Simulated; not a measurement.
In doubt: masses and optical values from hybrid runs of this build are listed as unsure (in some of the runs), which bears on the screening that GW takes from such a start.

The crystal is Bi2Te2PbS2 (R-3m).

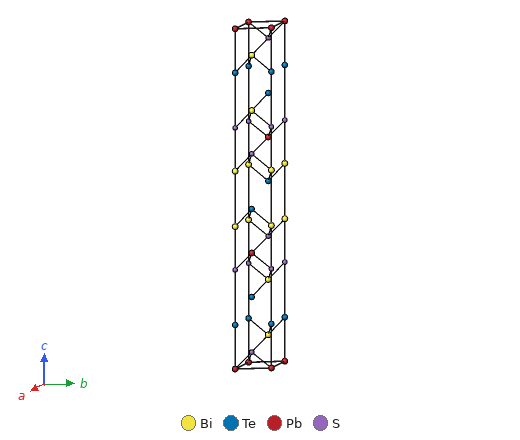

The structure (bismuth yellow, tellurium blue, lead red, sulfur purple). Bonds to atoms that aren't drawn are left out. Some periodic images of atoms are drawn too.

It takes space group R-3m (No. 166, trigonal). The conventional cell has a = 4.270 Å, b = 4.270 Å, c = 40.413 Å, α = 90.00°, β = 90.00°, γ = 120.00°. Bi has 3 S at 3.02 Å and 3 Te at 3.04 Å nearest. Nearest to Te lie 3 Bi at 3.04 Å. Nearest to Pb lie 6 S at 2.99 Å. Nearest to S lie 3 Pb at 2.99 Å and 3 Bi at 3.02 Å. Farther neighbours and most contacts between anions are not listed.

```xyz
7
Lattice="2.1351 1.2327 13.4710 -2.1351 1.2327 13.4710 0.0000 -2.4653 13.4710" Properties=species:S:1:pos:R:3 pbc="T T T"
Bi    0.0000    0.0000   23.4956
Bi    0.0000    0.0000   16.9172
Te    0.0000    0.0000   35.1859
Te    0.0000    0.0000    5.2270
Pb    0.0000    0.0000    0.0000
S     0.0000    0.0000   11.7739
S     0.0000    0.0000   28.6390
```

The cell and positions come from the Crystallography Open Database and are kept as given unless a step says otherwise. Spin-orbit coupling is left out unless a run names it. PAW set soft_2, made with PBE.

Gaps computed with an electronic-structure code without a self-energy: HSE06 0.73 eV and r2SCAN 0.58 eV.

Q: Estimate the G0W0@HSE06 gap with 4×4×4 mesh, 1265 empty bands, screening to 190 eV, default PAW files.

About 0.82 eV: on its mesh the run moves the gap from 0.73 eV by +0.09 eV. Among the scalar-relativistic levels given, HSE06 is nearest (−0.09 eV). Bands and cutoff are finite, so the gap is not at the basis limit. The miss can reach some tenths of an eV and take either sign; the mesh is an error of its own. The many-body steps are scalar-relativistic: spin-orbit coupling is not in them.

Wall times of the underlying runs (Bi2Te2PbS2, 7 atoms), all on 1 × NVIDIA H100 80GB HBM3 (shared by up to 3 runs) with 3 threads of AMD EPYC 7R13 (Zen 3), shared host:

| run | level | k-mesh | cutoff | empty bands | screening cutoff | frequencies | wall time |
| --- | --- | --- | --- | --- | --- | --- | --- |
| SCF and bands | HSE06 | 4×4×4 | 420 eV | – | – | – | 76 s |
| SCF and bands | r2SCAN | 6×6×6 | 500 eV | – | – | – | 12 s |
| G0W0 | HSE06 | 4×4×4 | 420 eV | 1265 | 190 eV | contour deformation | 6.9 min |

[Paths, hosts, dates, memory and timing lines, banners, echoed tables and standing remarks are left out of the program output.]

[Logs are printed without paths, hosts, clocks, repeated set-up lines and the standing remarks that a program may print on its own settings, such as how far it seeks lower states.]

[Runs of the session that timed out or met a known fault of the program may be left out.]

[Cells called generated may have been cut or substituted from an entry of the Crystallography Open Database or the Materials Project.]

[Hosts, paths, dates, database ids (printed as entryN), source tags and the programs' standing remarks are cut or masked in the printed files.]
